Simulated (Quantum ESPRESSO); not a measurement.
# SnS2 (P6_3mc): phonons by level of theory, part 2 of 5

How much do the vibrations of SnS2 (P6_3mc) move from one level of theory to another?

Quantum ESPRESSO 7.5; DFT LDA, scalar-relativistic, plane waves, PseudoDojo norm-conserving pseudopotentials.

So far. Step 2 (A first look): A gap of 1.2 eV opens on this mesh, so the crystal is taken as an insulator; the start stands at -2.1 GPa. Step 4 (Self-consistent run for the response): The cell stands at -0.0070 GPa, close enough for phonons.

## Step 5: Zone-centre response

At q = 0 one unit cell holds all displacements; symmetry groups them into irreducible representations that are solved one by one. The response to a field gives ε∞ and the Born charges, which polar modes need.

ph.in

```
phonons
&inputph
   prefix = 'x'
   outdir = './tmp'
   fildyn = 'g.dyn'
   tr2_ph = 1.0d-18
   epsil = .true.
/
0.000000000000 0.000000000000 0.000000000000
```

Run with:

```
> OMP_NUM_THREADS=1 mpirun -n 4 ph.x -nk 4 -in ph.in > ph.out
```

The program printed:

```text
[banners, grids, parts of the stress and lines that vanish by symmetry left out]
[banner, memory and clock lines left out]
Program PHONON v.7.5

     ./tmp/x.save/

     IMPORTANT: XC functional enforced from input :
     Exchange-correlation= PW
                           (   1   4   0   0   0   0   0)
     Any further DFT definition will be discarded
     Please, verify this is what you really want

     G-vector sticks info

     Reading collected, re-writing distributed wavefunctions in ./tmp/

     Number and degeneracy of irreps per q-point
       N         xq(1)         xq(2)         xq(3)   N irreps
       1   0.000000000   0.000000000   0.000000000      12
        1   1   1   1   1   1   2   2   2   2   2   2

     Calculation of q =    0.0000000   0.0000000   0.0000000

     phonons

     bravais-lattice index     =            4
     lattice parameter (alat)  =       6.8704  a.u.
     unit-cell volume          =     880.8838 (a.u.)^3
     number of atoms/cell      =            6
     number of atomic types    =            2
     kinetic-energy cut-off    =      72.0000  Ry
     charge density cut-off    =     288.0000  Ry
     convergence threshold     =      1.0E-18
     beta                      =       0.7000
     number of iterations used =            4
     Exchange-correlation= PW
                           (   1   4   0   0   0   0   0)

     celldm(1)=    6.87035  celldm(2)=    0.00000  celldm(3)=    3.13654
     celldm(4)=    0.00000  celldm(5)=    0.00000  celldm(6)=    0.00000

     crystal axes: (cart. coord. in units of alat)
               a(1) = (  1.0000  0.0000  0.0000 )
               a(2) = ( -0.5000  0.8660  0.0000 )
               a(3) = (  0.0000  0.0000  3.1365 )

     reciprocal axes: (cart. coord. in units 2 pi/alat)
               b(1) = (  1.0000  0.5774 -0.0000 )
               b(2) = (  0.0000  1.1547  0.0000 )
               b(3) = (  0.0000 -0.0000  0.3188 )

     Atoms inside the unit cell:

     Cartesian axes

     site n.  atom      mass           positions (alat units)
        1  Sn    118.7100   tau(    1) = (   -0.00000    0.57735    1.96069  )
        2  Sn    118.7100   tau(    2) = (    0.50000    0.28868    0.39242  )
        3  S      32.0600   tau(    3) = (    0.50000    0.28868    2.36370  )
        4  S      32.0600   tau(    4) = (   -0.00000    0.57735    0.79543  )
        5  S      32.0600   tau(    5) = (    0.00000    0.00000   -0.01164  )
        6  S      32.0600   tau(    6) = (    0.00000    0.00000    1.55663  )

     Computing dynamical matrix for
                    q = (   0.0000000   0.0000000   0.0000000 )

     13 Sym.Ops. (with q -> -q+G )

     G cutoff =  344.3425  (  72711 G-vectors)     FFT grid: ( 40, 40,120)
     number of k points=    14
                       cart. coord. in units 2pi/alat
        k(    1) = (   0.0000000   0.0000000   0.0000000), wk =   0.0277778
        k(    2) = (   0.0000000   0.0000000  -0.1594112), wk =   0.0277778
        k(    3) = (   0.0000000   0.1924501   0.0000000), wk =   0.1666667
        [... further k-points left out ...]

     PseudoPot. # 1 for Sn read from file:
     ./pseudo/Sn.upf
     Pseudo is Norm-conserving + core correction, Zval = 14.0

     PseudoPot. # 2 for S  read from file:
     ./pseudo/S.upf
     Pseudo is Norm-conserving + core correction, Zval =  6.0

     Mode symmetry, C_6v (6mm)  point group:

     Electric field:
     Dielectric constant
     Born effective charges as d Force / d E

     Atomic displacements:
     There are   12 irreducible representations

     Representation     1      1 modes -  To be done

     Representation     2      1 modes -  To be done

     Representation     3      1 modes -  To be done

     Representation     4      1 modes -  To be done

[...]
Representation    11      2 modes -  To be done

     Representation    12      2 modes -  To be done

     Alpha used in Ewald sum =   2.6000

     Electric Fields Calculation

      iter #   1   av.it.:   8.6
      thresh= 1.000E-02 alpha_mix =  0.700 |ddv_scf|^2 =  8.034E-06

      [... iterations left out ...]
      iter #  12   av.it.:  15.7
      thresh= 1.297E-10 alpha_mix =  0.700 |ddv_scf|^2 =  7.771E-19

     End of electric fields calculation

          Dielectric constant in cartesian axis

          (      10.049468894       0.000000000       0.000000000 )
          (       0.000000000      10.049468894       0.000000000 )
          (       0.000000000       0.000000000       8.385300364 )

          Effective charges (d Force / dE) in cartesian axis without acoustic sum rule applied (asr)

           atom    1  Sn    Mean Z*:        3.94176
      Ex  (        4.92437        0.00000        0.00000 )
      Ey  (       -0.00000        4.92437        0.00000 )
      Ez  (        0.00000        0.00000        1.97656 )
           atom    2  Sn    Mean Z*:        3.94176
      Ex  (        4.92437        0.00000        0.00000 )
      Ey  (        0.00000        4.92437        0.00000 )
      Ez  (        0.00000       -0.00000        1.97656 )
           atom    3  S     Mean Z*:       -2.05100
      Ex  (       -2.58772       -0.00000        0.00000 )
      Ey  (       -0.00000       -2.58772        0.00000 )
      Ez  (        0.00000        0.00000       -0.97756 )
           atom    4  S     Mean Z*:       -2.05100
      Ex  (       -2.58772       -0.00000        0.00000 )
      Ey  (       -0.00000       -2.58772        0.00000 )
      Ez  (        0.00000       -0.00000       -0.97756 )
           atom    5  S     Mean Z*:       -2.06453
      Ex  (       -2.56770       -0.00000        0.00000 )
      Ey  (        0.00000       -2.56770        0.00000 )
      Ez  (        0.00000        0.00000       -1.05821 )
           atom    6  S     Mean Z*:       -2.06453
      Ex  (       -2.56770       -0.00000        0.00000 )
      Ey  (       -0.00000       -2.56770       -0.00000 )
      Ez  (        0.00000       -0.00000       -1.05821 )

          Effective charges Sum: Mean:       -0.34753
             -0.46209       -0.00000        0.00000
             -0.00000       -0.46209        0.00000
              0.00000        0.00000       -0.11840

          Effective charges (d Force / dE) in cartesian axis with asr applied:
           atom    1  Sn    Mean Z*:        3.99969
      E*x (        5.00138        0.00000        0.00000 )
      E*y (       -0.00000        5.00138        0.00000 )
      E*z (        0.00000        0.00000        1.99630 )
           atom    2  Sn    Mean Z*:        3.99969
      E*x (        5.00138        0.00000        0.00000 )
      E*y (        0.00000        5.00138       -0.00000 )
      E*z (        0.00000       -0.00000        1.99630 )
           atom    3  S     Mean Z*:       -1.99307
      E*x (       -2.51070       -0.00000        0.00000 )
      E*y (       -0.00000       -2.51070       -0.00000 )
      E*z (        0.00000       -0.00000       -0.95782 )
           atom    4  S     Mean Z*:       -1.99307
      E*x (       -2.51070       -0.00000        0.00000 )
      E*y (        0.00000       -2.51070        0.00000 )
      E*z (        0.00000       -0.00000       -0.95782 )
           atom    5  S     Mean Z*:       -2.00661
[...]
atom    6  S     Mean Z*:       -2.00661
[...]
Representation #   1 mode #   1

     Self-consistent Calculation

      iter #   1   av.it.:   6.3
      thresh= 1.000E-02 alpha_mix =  0.700 |ddv_scf|^2 =  2.481E-06

      [... iterations left out ...]
      iter #  13   av.it.:  12.9
      thresh= 1.179E-10 alpha_mix =  0.700 |ddv_scf|^2 =  2.529E-19

     End of self-consistent calculation

     Convergence has been achieved

     Representation #   2 mode #   2

     Self-consistent Calculation

[...]
[... iterations left out ...]
[...]
End of self-consistent calculation

     Convergence has been achieved

     Representation #   3 mode #   3

     Self-consistent Calculation

[...]
[... iterations left out ...]
[...]
End of self-consistent calculation

     Convergence has been achieved

     Representation #   4 mode #   4

     Self-consistent Calculation

[...]
End of self-consistent calculation

     Convergence has been achieved

     Representation #   5 mode #   5

[...]
Convergence has been achieved

     Representation #   6 mode #   6

[...]
Convergence has been achieved

     Representation #   7 modes #   7   8

[...]
Convergence has been achieved

     Representation #   8 modes #   9  10

[...]
Convergence has been achieved

     Representation #   9 modes #  11  12

[...]
Convergence has been achieved

     Representation #  10 modes #  13  14

[...]
Convergence has been achieved

     Representation #  11 modes #  15  16

     Self-consistent Calculation

[...]
[... iterations left out ...]
[...]
End of self-consistent calculation

     Convergence has been achieved

     Representation #  12 modes #  17  18

     Self-consistent Calculation

      iter #   1   av.it.:   6.0
      thresh= 1.000E-02 alpha_mix =  0.700 |ddv_scf|^2 =  3.348E-08

      [... iterations left out ...]
      iter #   9   av.it.:  15.0
      thresh= 1.373E-10 alpha_mix =  0.700 |ddv_scf|^2 =  4.013E-20

     End of self-consistent calculation

     Convergence has been achieved

     Number of q in the star =    1
     List of q in the star:
          1   0.000000000   0.000000000   0.000000000

          Dielectric constant in cartesian axis

          (      10.049468894       0.000000000       0.000000000 )
          (       0.000000000      10.049468894       0.000000000 )
          (       0.000000000       0.000000000       8.385300364 )

          Effective charges (d Force / dE) in cartesian axis without acoustic sum rule applied (asr)

           atom    1  Sn    Mean Z*:        3.94176
      Ex  (        4.92437        0.00000        0.00000 )
      Ey  (       -0.00000        4.92437        0.00000 )
      Ez  (        0.00000        0.00000        1.97656 )
           atom    2  Sn    Mean Z*:        3.94176
      Ex  (        4.92437        0.00000        0.00000 )
      Ey  (        0.00000        4.92437        0.00000 )
      Ez  (        0.00000       -0.00000        1.97656 )
           atom    3  S     Mean Z*:       -2.05100
      Ex  (       -2.58772       -0.00000        0.00000 )
      Ey  (       -0.00000       -2.58772        0.00000 )
      Ez  (        0.00000        0.00000       -0.97756 )
           atom    4  S     Mean Z*:       -2.05100
      Ex  (       -2.58772       -0.00000        0.00000 )
      Ey  (       -0.00000       -2.58772        0.00000 )
      Ez  (        0.00000       -0.00000       -0.97756 )
           atom    5  S     Mean Z*:       -2.06453
      Ex  (       -2.56770       -0.00000        0.00000 )
      Ey  (        0.00000       -2.56770        0.00000 )
      Ez  (        0.00000        0.00000       -1.05821 )
           atom    6  S     Mean Z*:       -2.06453
      Ex  (       -2.56770       -0.00000        0.00000 )
      Ey  (       -0.00000       -2.56770       -0.00000 )
      Ez  (        0.00000       -0.00000       -1.05821 )

          Effective charges Sum: Mean:       -0.34753
             -0.46209       -0.00000        0.00000
             -0.00000       -0.46209        0.00000
              0.00000        0.00000       -0.11840

          Effective charges (d Force / dE) in cartesian axis with asr applied:
           atom    1  Sn    Mean Z*:        3.99969
[...]
atom    2  Sn    Mean Z*:        3.99969
[...]
atom    3  S     Mean Z*:       -1.99307
[...]
atom    4  S     Mean Z*:       -1.99307
[...]
atom    5  S     Mean Z*:       -2.00661
      E*x (       -2.49068       -0.00000        0.00000 )
      E*y (        0.00000       -2.49068        0.00000 )
      E*z (        0.00000       -0.00000       -1.03847 )
           atom    6  S     Mean Z*:       -2.00661
      E*x (       -2.49068       -0.00000        0.00000 )
      E*y (       -0.00000       -2.49068       -0.00000 )
      E*z (        0.00000       -0.00000       -1.03847 )

     Diagonalizing the dynamical matrix

     q = (    0.000000000   0.000000000   0.000000000 )

 **************************************************************************
     freq (    1) =      -0.034997 [THz] =      -1.167368 [cm-1]
     freq (    2) =      -0.034997 [THz] =      -1.167368 [cm-1]
     freq (    3) =      -0.032007 [THz] =      -1.067641 [cm-1]
     freq (    4) =       0.923428 [THz] =      30.802242 [cm-1]
     freq (    5) =       0.923428 [THz] =      30.802242 [cm-1]
     freq (    6) =       1.406229 [THz] =      46.906765 [cm-1]
     freq (    7) =       5.788592 [THz] =     193.086648 [cm-1]
     freq (    8) =       5.788592 [THz] =     193.086648 [cm-1]
     freq (    9) =       6.068095 [THz] =     202.409865 [cm-1]
     freq (   10) =       6.068095 [THz] =     202.409865 [cm-1]
     freq (   11) =       6.213076 [THz] =     207.245924 [cm-1]
     freq (   12) =       6.213076 [THz] =     207.245924 [cm-1]
     freq (   13) =       6.489232 [THz] =     216.457477 [cm-1]
     freq (   14) =       6.489232 [THz] =     216.457477 [cm-1]
     freq (   15) =       9.129698 [THz] =     304.533934 [cm-1]
     freq (   16) =       9.148580 [THz] =     305.163773 [cm-1]
     freq (   17) =      10.094383 [THz] =     336.712361 [cm-1]
     freq (   18) =      10.486644 [THz] =     349.796803 [cm-1]
 **************************************************************************

     Mode symmetry, C_6v (6mm)  point group:

     freq (   1-   2) =         -1.2  [cm-1]   --> E_1             I+R
     freq (   3-   3) =         -1.1  [cm-1]   --> A_1             I+R
     freq (   4-   5) =         30.8  [cm-1]   --> E_2             R
     freq (   6-   6) =         46.9  [cm-1]   --> B_1
     freq (   7-   8) =        193.1  [cm-1]   --> E_2             R
     freq (   9-  10) =        202.4  [cm-1]   --> E_1             I+R
     freq (  11-  12) =        207.2  [cm-1]   --> E_1             I+R
     freq (  13-  14) =        216.5  [cm-1]   --> E_2             R
     freq (  15-  15) =        304.5  [cm-1]   --> A_1             I+R
     freq (  16-  16) =        305.2  [cm-1]   --> B_1
     freq (  17-  17) =        336.7  [cm-1]   --> A_1             I+R
     freq (  18-  18) =        349.8  [cm-1]   --> B_1
```

Elapsed: 24 min, on 4 MPI ranks of Arm Neoverse V2, shared host.

Numbers from this step:

```yaml
miss_of_the_charge_sum_rule: 0.4621 e
largest_acoustic_frequency_at_the_zone_centre_before_the_sum_rule: -1.17 cm⁻¹
highest_optical_zone_centre_mode_no_lo_to_term: 349.8 cm⁻¹
lowest_optical_zone_centre_mode: 30.8 cm⁻¹
mean_high_frequency_dielectric_constant: 9.495
largest_born_charge_in_size_third_of_the_trace: 3.942 e
```

Born charge (rows field, columns displacement), before the sum rule (e), principal values of the symmetric part by kind of site:

| atom | atoms with these values | low | middle | high | mean |
| --- | --- | --- | --- | --- | --- |
| Sn1 | 2 | 1.98 | 4.92 | 4.92 | 3.94 |
| S3 | 2 | -2.59 | -2.59 | -0.98 | -2.05 |
| S5 | 2 | -2.57 | -2.57 | -1.06 | -2.06 |

In full for Sn1:

```
4.92 0.00 0.00
0.00 4.92 0.00
0.00 0.00 1.98
```

High-frequency dielectric tensor:

```
10.05  0.00  0.00
 0.00 10.05  0.00
 0.00  0.00  8.39
```

The acoustic modes at Γ come out as far as 1.2 cm⁻¹ from zero, where they should vanish, a small numerical error; the Born charges miss their sum rule by 0.46 e, too much: mesh or cutoff is short for the field response.

## Step 6: Modes with the sum rule

A rigid shift of the crystal must cost nothing, but grids and finite bases break this; the acoustic sum rule is imposed before the matrix is diagonalised again. With Born charges the intensities follow, and the static dielectric tensor.

dynmat.in

```
&input
   fildyn = 'g.dyn'
   asr = 'crystal'
   fileig = 'dynmat.eig'
   lperm = .true.
/
```

Run with:

```
> dynmat.x -in dynmat.in > dynmat.out
```

The program printed:

```text
[banner, memory and clock lines left out]
Program DYNMAT v.7.5

     Reading Dynamical Matrix from file g.dyn
     ...Force constants read
     ...epsilon and Z* read
     Acoustic Sum Rule: || Z*(ASR) - Z*(orig)|| =    2.711325E-01
     Acoustic Sum Rule: ||dyn(ASR) - dyn(orig)||=    2.646287E-05
     A direction for q was not specified:TO-LO splitting will be absent

     Polarizability (A^3 units)
     multiply by 0.260989 for Clausius-Mossotti correction
        94.001598    0.000000    0.000000
         0.000000   94.001598    0.000000
         0.000000    0.000000   76.715003

     IR activities are in (D/A)^2/amu units

# mode   [cm-1]    [THz]      IR
    1     -0.00   -0.0000    0.0000
    2      0.00    0.0000    0.0000
    3      0.00    0.0000    0.0000
    4     30.80    0.9234    0.0000
    5     30.80    0.9234    0.0000
    6     46.91    1.4062    0.0000
    7    193.09    5.7886    0.0000
    8    193.09    5.7886    0.0000
    9    202.41    6.0681    5.9999
   10    202.41    6.0681    5.9999
   11    207.24    6.2130   21.7237
   12    207.24    6.2130   21.7237
   13    216.46    6.4892    0.0000
   14    216.46    6.4892    0.0000
   15    304.53    9.1297    0.0362
   16    305.16    9.1486    0.0000
   17    336.71   10.0943    4.3854
   18    349.80   10.4866    0.0000

Electronic dielectric permittivity tensor (relative, adimensional)
        10.049469    0.000000    0.000000
         0.000000   10.049469    0.000000
         0.000000    0.000000    8.385300

 ... with zone-center polar mode contributions
        20.706708   -0.000000   -0.000000
        -0.000000   20.706708   -0.000000
        -0.000000   -0.000000    9.023692

  6) =       1.406230 [THz] =      46.906771 [cm-1]
[end of the log left out, with the tail of the file of modes that dynmat.x writes under the same name]
```

It took 0.46 s on 1 thread.

Read from the output:

* mean static dielectric constant: 16.81

Unit eigenvectors of the mass-weighted matrix after the sum rule; no LO-TO term. The modes at Γ (shares of kinetic energy by element, %):

```
mode  frequency (cm⁻¹)  Sn %  S %
   1               0.0    65   35
   2               0.0    65   35
   3               0.0    65   35
   4              30.8    69   31
   5              30.8    69   31
   6              46.9    66   34
   7             193.1     2   98
   8             193.1     2   98
   9             202.4     8   92
  10             202.4     8   92
  11             207.2    27   73
  12             207.2    27   73
  13             216.5    29   71
  14             216.5    29   71
  15             304.5     0  100
  16             305.2     0  100
  17             336.7    35   65
  18             349.8    34   66
```

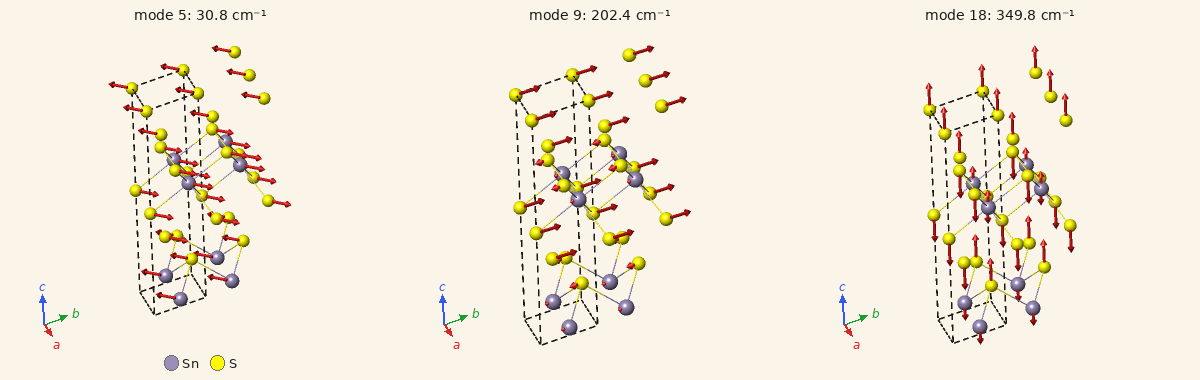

Displacement patterns of modes 5, 9 and 18 at Γ; arrows are exaggerated. Bonds to atoms that aren't drawn are left out. 2×2×1 cells are drawn. Some periodic images of atoms are drawn too.

Degenerate modes summed, no LO-TO term. Infrared lines, with heights relative to the strongest:

```csv
position (cm⁻¹),lines merged,"IR intensity, relative"
31,2,0.0
47,1,0.0
193,2,0.0
202,2,28
207,2,100
216,2,0.0
305,2,0.1
337,1,10
350,1,0.0
```

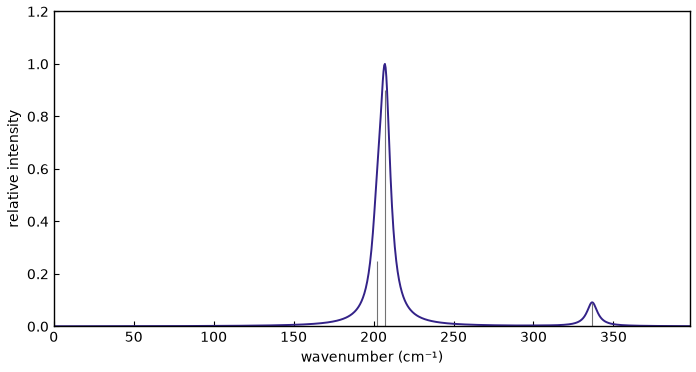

The infrared spectrum, broadened with Lorentzians of width 8 cm⁻¹; bars mark the lines.

Static dielectric tensor (ions relaxed, fixed cell):

```
20.71  0.00  0.00
 0.00 20.71  0.00
 0.00  0.00  9.02
```

The rule moves no optical mode by more than 0.1 cm⁻¹.

(Part 2 of 5 ends here.)

[Host names and launcher messages were left out of these logs when they were recorded.]

[Logs are printed without paths, hosts, clocks, repeated set-up lines and the standing remarks that a program may print on its own settings, such as how far it seeks lower states.]

[Hosts, paths, dates, database ids (printed as entryN), source tags and the programs' standing remarks are cut or masked in the printed files.]
